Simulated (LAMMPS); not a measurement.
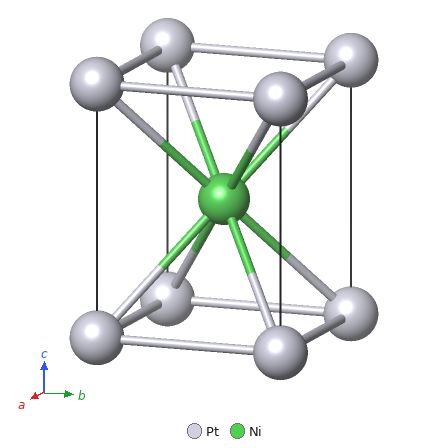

System: NiPt, space group P4/mmm (No. 123). The picture shows the conventional cell.

Structure:
```
CELL_PARAMETERS angstrom
2.70994 0.00000 0.00000
0.00000 2.70994 0.00000
0.00000 0.00000 3.57832
ATOMIC_POSITIONS crystal
Pt 0.00000 0.00000 0.00000
Ni 0.50000 0.50000 0.50000
```

Method: interatomic potential or force field; energies at scaled volumes of the given cell, shape and fractions fixed unless a setting frees them, counted from the fit's minimum, third-order Birch-Murnaghan fit (LAMMPS 22 Jul 2025 update 4).

method EAM; potentials Zhou04_create_eam.

What does the calculation give for the energy and pressure against volume? The volume takes the values 12.35, 12.61, 12.88, 13.14, 13.40, 13.66, 13.93 Å³/atom.

A third-order Birch–Murnaghan fit gives V0 = 12.60 Å³/atom, B0 = 215 GPa and B′ = 3.7. The energy is 3.53 meV/atom at volume 12.35 Å³/atom and 79.57 meV/atom at 13.93 Å³/atom; the lowest computed point is at volume 12.61 Å³/atom (0.01 meV/atom). The pressure falls from 4.53 GPa at volume 12.35 Å³/atom to −17.81 GPa at 13.93 Å³/atom, and changes sign near 12.60 Å³/atom.

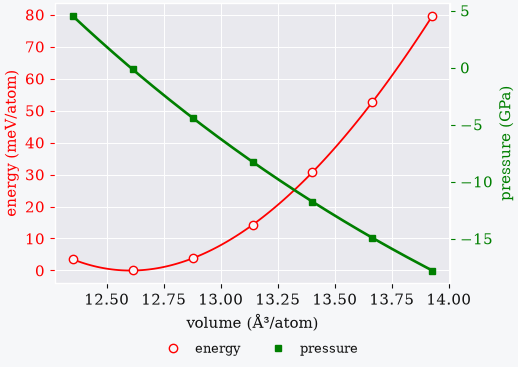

Caveats: cross terms by mixing rule; shape and atomic fractions are frozen while scaling, which makes layered, chain and framework solids too stiff.

A run of the LAMMPS calculation behind this needed 0.23 s (wall time) on one thread of Intel Xeon Platinum 8259CL (Skylake/Cascade Lake). The host was shared, so the time is rough.
